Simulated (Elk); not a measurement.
# CdS (Greenockite): optical spectrum from first principles

Aim: the dielectric function of CdS (Greenockite), and the optical constants that follow from it. The cell comes from an older database entry, whose edges can differ from later determinations, mostly by under a per cent.

Method: DFT, LDA, all-electron APW+lo, Dirac cores, scalar-relativistic bands, independent-particle optical response without local fields, in Elk 11.2.3 (patched build).

The database entry behind the starting cell differs from later determinations by our own check (about 0.35 % long), so it need not match the best structure at ambient conditions.

## 1. Set-up

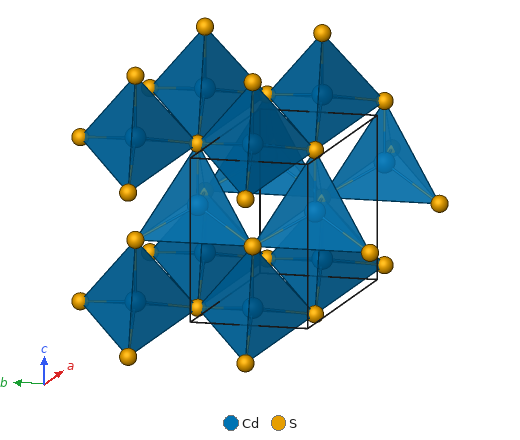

The cell as given, from a free direction (cadmium blue, sulfur orange). 2×2×1 cells are drawn. Some periodic images of atoms are drawn too.

## 2. Ground state

The self-consistent density comes first; it also tells whether there is a gap, which decides the occupations and the need for a Drude term.

This step: DFT, LDA, all-electron APW+lo, Dirac cores, scalar-relativistic bands, ground state (Elk 11.2.3 (patched build)).

File elk.in:

```
tasks
  0
  120

xctype
  3

nempty
  9

lorbcnd
  .true.

rgkmax
  7.0

swidth
  0.0018375

maxscl
  100

epsengy
  1e-05

sppath
  './'

avec
  7.842363417191 0.000000000000 0.000000000000
  -3.921181708595 6.791685944997 0.000000000000
  0.000000000000 0.000000000000 12.731084901604

atoms
  2
  'Cd.in'
  2
  0.666666666667 0.333333333333 0.500000000000   0.000 0.000 0.000
  0.333333333333 0.666666666667 0.000000000000   0.000 0.000 0.000
  'S.in'
  2
  0.666666666667 0.333333333333 0.875000000000   0.000 0.000 0.000
  0.333333333333 0.666666666667 0.375000000000   0.000 0.000 0.000

ngridk
  9 9 4
```

Started as:

```sh
$ OMP_NUM_THREADS=4 elk
```

Numbers of over 12 decimals in the logs are rounded to 6 here.

What it wrote:

```text
┌─────────────────────────┐
│ Elk code version 11.2.3 │
└─────────────────────────┘

All units are atomic (Hartree, Bohr, etc.)

┌─────────────────────────────────────────────────┐
│ Ground-state run starting from atomic densities │
└─────────────────────────────────────────────────┘

Lattice vectors :
   7.842363417       0.000000000       0.000000000
  -3.921181709       6.791685945       0.000000000
   0.000000000       0.000000000       12.73108490

Reciprocal lattice vectors :
  0.8011851750      0.4625644765      -0.000000000
   0.000000000      0.9251289530       0.000000000
   0.000000000      -0.000000000      0.4935310192

Unit cell volume      :    678.0941124
Brillouin zone volume :   0.3658049951

Muffin-tin inner radius fraction :   0.1000000000E-01

Nuclei treated as point charges

Species : 1 (Cd)
 parameters loaded from : Cd.in
 name : cadmium
 nuclear charge    :   -48.00000000
 electronic charge :    48.00000000
 atomic mass :    204912.7176
 muffin-tin radius :    2.558918287
 number of radial points in muffin-tin :    597
 inner part over the whole radius :   0.9884945642E-02
 number on inner part of muffin-tin    :    425
 approximate nuclear radius :   0.8708852602E-04
 number of mesh points to nuclear radius :    214
 atomic positions (lattice), magnetic fields (Cartesian) :
  1 :   0.00000000  0.00000000  0.00000000    0.00000000  0.00000000  0.00000000
  2 :   0.66666667  0.33333333  0.50000000    0.00000000  0.00000000  0.00000000

Species : 2 (S)
 parameters loaded from : S.in
 name : sulphur
 nuclear charge    :   -16.00000000
 electronic charge :    16.00000000
 atomic mass :    58450.91931
 muffin-tin radius :    2.165238551
 number of radial points in muffin-tin :    397
 inner part over the whole radius :   0.9748292721E-02
 number on inner part of muffin-tin    :    277
 approximate nuclear radius :   0.6195814986E-04
 number of mesh points to nuclear radius :    126
 atomic positions (lattice), magnetic fields (Cartesian) :
  1 :   0.00000000  0.00000000  0.37500000    0.00000000  0.00000000  0.00000000
  2 :   0.66666667  0.33333333  0.87500000    0.00000000  0.00000000  0.00000000

Total number of atoms per unit cell :    4
Total muffin-tin volume :    225.4168510
 ratio of muffin-tin to unit cell volume :   0.3324270877

Spin treatment :
 spin-unpolarised

Number of Bravais lattice symmetries :   24
Number of crystal symmetries         :   12
Crystal has no inversion symmetry
Complex Hermitian eigensolver will be used

k-point grid :      9     9     4
k-point offset :    0.000000000       0.000000000       0.000000000
k-point set is reduced with full crystal symmetry group
Total number of k-points :       48

Muffin-tin radius times maximum |G+k| :    7.000000000
 using average radius
Maximum |G+k| for APW functions       :    2.963491789
Maximum (1/2)|G+k|²                   :    4.391141792
Maximum |G| for potential and density :    12.00000000
Constant for pseudocharge density :    8
 order of it for each species :   15  15
 order of it for pair densities of each species (exact exchange by exxq0 0: 15) :   11   7
Radial integration step length :    1

G-vector grid sizes :     30    30    49
Number of G-vectors :    19795

Maximum angular momentum used for
 APW functions            :    8
 outer part of muffin-tin :    6
 inner part of muffin-tin :    2

Total nuclear charge    :   -128.0000000
Total core charge       :    80.00000000
Total valence charge    :    48.00000000
Total excess charge     :    0.000000000
Total electronic charge :    128.0000000

Effective Wigner radius, rₛ :    1.081426809

Number of empty states         :     36
Total number of valence states :     61
Total number of core states    :     80

Conduction state local-orbitals added automatically
Third-order local-orbitals added for an l without core states : F
Total number of local-orbitals :    240

Exchange-correlation functional :      3     0     0
 Perdew-Wang/Ceperley-Alder, Phys. Rev. B 45, 13244 (1992)
 gradient requirement :    0
 local density approximation (LDA)

Smearing type :    3
 Fermi-Dirac
Smearing width :   0.1837500000E-02
Effective electronic temperature (K) :    580.2366081

Mixing type :    3
 Broyden mixing, J. Phys. A: Math. Gen. 17, L317 (1984)

Kohn-Sham potential initialised from atomic data

┌──────────────────────────────┐
│ Self-consistent loop started │
└──────────────────────────────┘

┌─────────────────┐
│ Loop number : 1 │
└─────────────────┘

Energies :
 Fermi                       :    -0.13230014325319E-02
 sum of occupied eigenvalues :     -7175.7781503793
 electron kinetic            :      12516.254469217
 core electron kinetic       :      12117.728479166
 Coulomb                     :     -24146.731626677
 Coulomb potential           :     -19228.800792912
 nuclear-nuclear             :     -1170.4860311754
 electron-nuclear            :     -26747.162910844
 Hartree                     :      3770.9173153420
 Madelung                    :     -14532.331230221
 xc potential                :     -463.23182668357
 exchange                    :     -336.45670719053
 correlation                 :     -11.653966636211
 electron entropic           :    -0.14187994711570E-09
 total energy                :     -11978.587831287

Density of states at Fermi energy :   0.2432722683E-05
 (states/Hartree/unit cell)

Estimated indirect band gap :   0.5743910456E-01
 from k-point 1 to k-point 1
Estimated direct band gap   :   0.5743910456E-01
 at k-point 1

Charges :
 core                        :    80.00000000
 valence                     :    48.00000000
 interstitial                :    5.786283908
 muffin-tins (core leakage)
  species : 1 (Cd)
   atom 1                    :    46.39590824     (  0.3206454987E-03)
   atom 2                    :    46.39590824     (  0.3206454987E-03)
  species : 2 (S)
   atom 1                    :    14.71094981     (  0.8199844772E-04)
   atom 2                    :    14.71094981     (  0.8199844772E-04)
 total in muffin-tins        :    122.2137161
 total calculated charge     :    127.9984947
 total charge                :    128.0000000
 error                       :   0.1505304654E-02

┌─────────────────┐
│ Loop number : 2 │
└─────────────────┘

Energies :
 Fermi                       :    -0.23123405262360E-03
 sum of occupied eigenvalues :     -7175.7569990887
 electron kinetic            :      12515.733461443
 core electron kinetic       :      12117.349684916
 Coulomb                     :     -24146.822085527
 Coulomb potential           :     -19228.691611784
 nuclear-nuclear             :     -1170.4860311754
 electron-nuclear            :     -26747.449779802
 Hartree                     :      3771.1137254505
 Madelung                    :     -14532.476279635
 xc potential                :     -462.79884874724
 exchange                    :     -336.45965150344
 correlation                 :     -11.653959203290
 electron entropic           :    -0.15924563234874E-09
 total energy                :     -11979.202234791

Density of states at Fermi energy :   0.2750827247E-05
 (states/Hartree/unit cell)

Estimated indirect band gap :   0.5698494409E-01
 from k-point 1 to k-point 1
Estimated direct band gap   :   0.5698494409E-01
 at k-point 1

Charges :
 core                        :    80.00000000
 valence                     :    48.00000000
 interstitial                :    5.791244889
 muffin-tins (core leakage)
  species : 1 (Cd)
   atom 1                    :    46.40037110     (  0.3202592387E-03)
   atom 2                    :    46.40037110     (  0.3202592387E-03)
  species : 2 (S)
   atom 1                    :    14.70400645     (  0.8206902678E-04)
   atom 2                    :    14.70400645     (  0.8206902678E-04)
 total in muffin-tins        :    122.2087551
 total calculated charge     :    127.9984976
 total charge                :    128.0000000
 error                       :   0.1502363760E-02

RMS change in Kohn-Sham potential (target) :   0.1536541496     (  0.1000000000E-05)
Absolute change in total energy (target)   :   0.6144035036     (  0.1000000000E-04)

[... 13 loops left out ...]

┌──────────────────┐
│ Loop number : 16 │
└──────────────────┘

Energies :
 Fermi                       :     0.103161
 sum of occupied eigenvalues :     -7167.0952000363
 electron kinetic            :      12519.234935699
 core electron kinetic       :      12118.263102485
 Coulomb                     :     -24149.167998478
 Coulomb potential           :     -19224.879476903
 nuclear-nuclear             :     -1170.4860311754
 electron-nuclear            :     -26755.845247002
 Hartree                     :      3777.1632796994
 Madelung                    :     -14536.728260026
 xc potential                :     -461.45065883222
 exchange                    :     -336.50886569943
 correlation                 :     -11.651620549076
 electron entropic           :    -0.60206440124365E-07
 total energy                :     -11978.093549087

Density of states at Fermi energy :   0.1676518827E-02
 (states/Hartree/unit cell)

Estimated indirect band gap :   0.3326706145E-01
 from k-point 1 to k-point 1
Estimated direct band gap   :   0.3326706145E-01
 at k-point 1

Charges :
 core                        :    80.00000000
 valence                     :    48.00000000
 interstitial                :    6.028373079
 muffin-tins (core leakage)
  species : 1 (Cd)
   atom 1                    :    46.58898195     (  0.3055548786E-03)
   atom 2                    :    46.58898195     (  0.3055548786E-03)
  species : 2 (S)
   atom 1                    :    14.39683151     (  0.8194739644E-04)
   atom 2                    :    14.39683151     (  0.8194739644E-04)
 total in muffin-tins        :    121.9716269
 total calculated charge     :    127.9986372
 total charge                :    128.0000000
 error                       :   0.1362818202E-02

RMS change in Kohn-Sham potential (target) :   0.5400067218E-08 (  0.1000000000E-05)
Absolute change in total energy (target)   :   0.1387195880E-05 (  0.1000000000E-04)

Convergence targets achieved

┌──────────────────┐
│ Loop number : 17 │
└──────────────────┘

Energies :
 Fermi                       :     0.103161
 sum of occupied eigenvalues :     -7167.0952001770
 electron kinetic            :      12519.234935768
 core electron kinetic       :      12118.263102616
 Coulomb                     :     -24149.167998483
 Coulomb potential           :     -19224.879476891
 nuclear-nuclear             :     -1170.4860311754
 electron-nuclear            :     -26755.845247026
 Hartree                     :      3777.1632797179
 Madelung                    :     -14536.728260038
 xc potential                :     -461.45065905321
 exchange                    :     -336.50886570151
 correlation                 :     -11.651620549256
 electron entropic           :    -0.60206386599728E-07
 total energy                :     -11978.093549027

Density of states at Fermi energy :   0.1676517183E-02
 (states/Hartree/unit cell)

Estimated indirect band gap :   0.3326706503E-01
 from k-point 1 to k-point 1
Estimated direct band gap   :   0.3326706503E-01
 at k-point 1

Charges :
 core                        :    80.00000000
 valence                     :    48.00000000
 interstitial                :    6.028373082
 muffin-tins (core leakage)
  species : 1 (Cd)
   atom 1                    :    46.58898195     (  0.3055548791E-03)
   atom 2                    :    46.58898195     (  0.3055548791E-03)
  species : 2 (S)
   atom 1                    :    14.39683151     (  0.8194739627E-04)
   atom 2                    :    14.39683151     (  0.8194739627E-04)
 total in muffin-tins        :    121.9716269
 total calculated charge     :    127.9986372
 total charge                :    128.0000000
 error                       :   0.1362818186E-02

┌──────────────────────────────┐
│ Self-consistent loop stopped │
└──────────────────────────────┘

Warning : core states of species 1 leak from the muffin-tin :   0.3055548791E-03

Wrote STATE.OUT
```

Elapsed: 53 s, on 4 threads of Arm Neoverse V1, shared host; peak memory 0.16 GiB.

This step gave:

| Quantity | Value |
| --- | --- |
| total energy | -11978 Ha |
| Fermi energy | 2.807 eV |
| DOS at the Fermi level | 6.16e-5 states/eV/cell |
| gap on the k-mesh | 0.9052 eV |
| direct gap on the mesh | 0.9052 eV |

There is a gap, 0.91 eV on this mesh (points off the mesh can give less), so no carriers' term is needed.

## 3. Independent particles

With the density converged, the vertical transitions are summed over the zone.

This step: DFT, LDA, all-electron APW+lo, Dirac cores, scalar-relativistic bands, independent-particle optical response without local fields (Elk 11.2.3 (patched build)).

elk.in: that of step 2 with these lines changed.

```diff
@@ -1,4 +1,7 @@
 tasks
-  0
-  120
+  121
+
+optcomp
+  1 1
+  3 3
 
@@ -17,9 +20,7 @@
 swidth
-  0.0018375
+  0.0055124
 
-maxscl
-  100
-
-epsengy
-  1e-05
+wplot
+  400 100 0
+  0.0 0.58799
```

Started as:

```sh
$ OMP_NUM_THREADS=4 elk
```

What it wrote:

```text
┌─────────────────────────────────┐
│ Elk code version 11.2.3 started │
└─────────────────────────────────┘

┌────────────────────┐
│ Current task : 121 │
└────────────────────┘
Info(checkmt): changed muffin-tin radius of species 1 (Cd) from   2.6000 to   2.5589
Info(checkmt): changed muffin-tin radius of species 2 (S) from   2.2000 to   2.1652

Info(findsymcrys): atomic basis shift (lattice) :
  0.3333333333      0.6666666667      0.5000000000
See GEOMETRY.OUT for new atomic positions

Info(dielectric):
 dielectric tensor written to EPSILON_ij.OUT
 optical conductivity written to SIGMA_ij.OUT
 for components
  i = 1, j = 1
  i = 3, j = 3

┌──────────────────┐
│ Elk code stopped │
└──────────────────┘
```

Run time: 2.2 s. Hardware: 4 threads; peak memory 0.04 GiB.

Numbers from this step:

```
electronic dielectric constant ε∞, mean over x, y and z (by symmetry where fewer were run) : 7.353
```

The Im ε has structure finer than the step of the table below, so its rows give means over 1 eV, whole bins alone (the curve runs from 0 to 16.0 eV). Peaks (eV: height): E ∥ x 0.9: 2.77, 3.9: 6.47, 4.6: 6.95, 6.4: 8.62; E ∥ z 1.0: 2.87, 1.8: 3.86, 3.9: 7.68, 5.2: 10.4, 6.6: 9.47, 7.6: 7.58.

Sum at mesh points, not converged in k; values under the direct gap are tails of Lorentzian lines. Im ε against photon energy; means over each step:

```tsv
photon energy (eV)	E ∥ x	E ∥ z
1	1.22	1.30
2	1.68	1.82
3	2.90	2.75
4	5.32	5.59
5	6.41	7.51
6	6.87	5.67
7	6.73	6.78
8	5.17	5.44
9	2.61	2.46
10	1.84	2.04
11	1.54	1.43
12	1.05	1.04
13	0.887	0.857
14	0.919	0.986
15	0.728	0.736
```

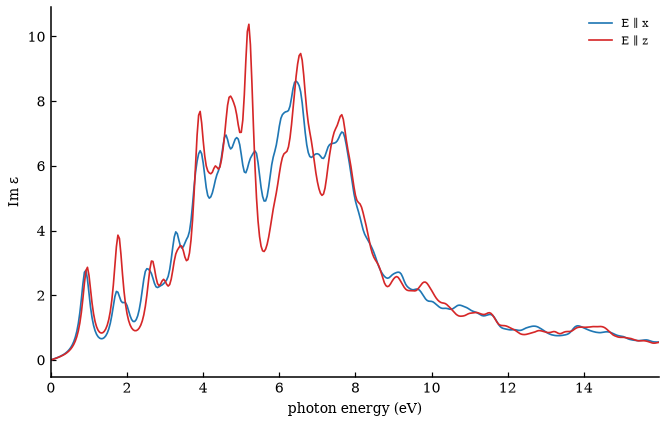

Im ε against photon energy.

The reflectivity at normal incidence has structure finer than the step of the table below, so its rows give means over 1 eV, whole bins alone (the curve runs from 0 to 16.0 eV). Peaks (eV: height): E ∥ x 0.8: 24.0, 3.9: 29.3, 4.6: 29.5, 6.6: 38.0, 8.0: 46.4, 11.8: 36.8, 15.1: 20.7; E ∥ z 1.7: 24.9, 3.9: 32.3, 5.3: 41.1, 6.6: 39.9, 8.4: 49.0, 10.1: 38.6, 11.7: 36.2.

Sum at mesh points, not converged in k. The reflectivity at normal incidence by photon energy; means over each step:

```tsv
photon energy (eV)	E ∥ x (%)	E ∥ z (%)
1	21.0	21.8
2	21.6	21.0
3	23.4	23.5
4	27.1	28.3
5	28.1	32.9
6	29.6	25.6
7	34.7	34.7
8	44.1	44.8
9	40.3	40.6
10	35.9	35.7
11	30.7	31.8
12	30.1	32.4
13	22.4	19.8
14	16.9	16.2
15	19.1	21.8
```

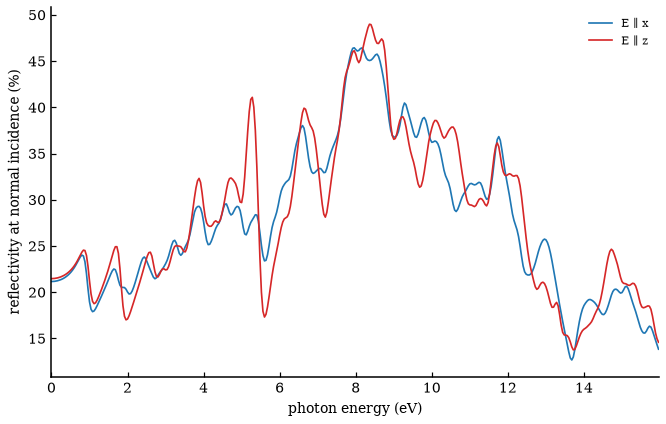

Reflectivity at normal incidence, plotted against photon energy.

The loss function −Im 1/ε at q → 0 has structure finer than the step of the table below, so its rows give means over 1 eV, whole bins alone (the curve runs from 0 to 16.0 eV). Peaks (eV: height): E ∥ x 13.4: 1.33; E ∥ z 13.4: 1.23, 15.8: 1.89.

Sum at mesh points, not converged in k; values under the direct gap are tails of Lorentzian lines. The loss function −Im 1/ε at q → 0 by energy loss; means over each step:

```tsv
energy loss (eV)	E ∥ x	E ∥ z
1	0.0245	0.0240
2	0.0312	0.0372
3	0.0462	0.0431
4	0.0711	0.0660
5	0.110	0.113
6	0.112	0.129
7	0.149	0.151
8	0.163	0.154
9	0.285	0.296
10	0.420	0.384
11	0.549	0.566
12	0.806	0.779
13	1.10	1.15
14	1.09	1.01
15	1.39	1.36
```

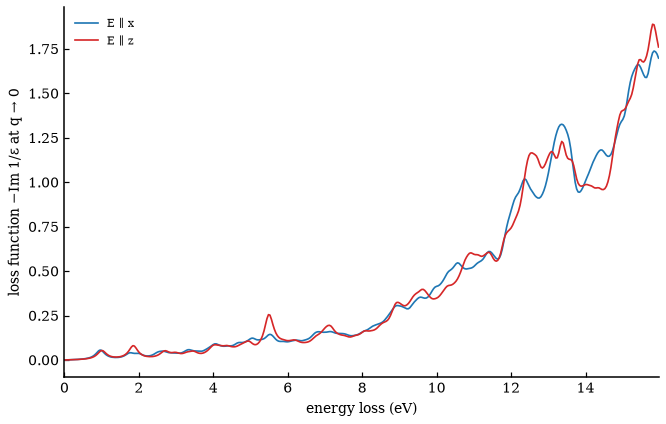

Loss function −Im 1/ε at q → 0 against energy loss.

At chosen wavelengths:

```tsv
wavelength (nm)	n x	k x	R (%) x	1/α x	n z	k z	R (%) z	1/α z
800	2.74	0.199	21.9	320 nm	2.84	0.253	23.2	251 nm
633	2.59	0.342	20.3	147 nm	2.33	0.372	17.0	136 nm
405	2.81	0.450	23.7	72 nm	2.74	0.422	22.6	76 nm
365	2.75	0.644	24.0	45 nm	2.84	0.622	24.9	47 nm
308	2.61	1.118	26.9	22 nm	2.70	1.200	28.6	20 nm
248	2.33	1.366	28.0	14 nm	2.53	1.391	29.7	14 nm
193	2.33	1.851	35.8	8.3 nm	2.55	1.681	33.9	9.1 nm
```

Below the direct gap, k and the depth come from the tails of the Lorentzian lines, not from transitions.

Rows near the edge hang on the gap, which this functional as a rule makes too small, and phonon-assisted absorption is left out.

## 4. Results

```yaml
electronic_dielectric_constant_eps_infinity_mean_over_x_y_and_z_by_symmetry_where_fewer_were_run_independent_particles: 7.35
```

What this shows: At this level (LDA, independent particles) CdS has a mean ε∞ = 7.35 and n = 2.88 at 1550 nm (E ∥ x). On the mesh the gap is 0.91 eV and the least direct gap 0.91 eV. The static values by axis are 7.31 (x), 7.44 (z). Excitons and phonon-assisted transitions are missing, and so are local fields; LDA gaps are as a rule too small, which pulls the onset down and ε∞ up. The sum runs over mesh points 0.23 Å⁻¹ apart with no interpolation, so peaks are partly noise of the mesh; over so small a direct gap single mesh points weigh heavily, so ε∞, n and their changes from run to run can be far off. Besides steps told in other documents, this task had 2 steps that ran out of time; those not told in a step above aren't shown.

[Machine, clock and banner lines and Python warnings are left out of the logs.]

[Logs are printed without paths, hosts, clocks, repeated set-up lines and the standing remarks that a program may print on its own settings, such as how far it seeks lower states.]

[Hosts, paths, dates, database ids (printed as entryN), source tags and the programs' standing remarks are cut or masked in the printed files.]
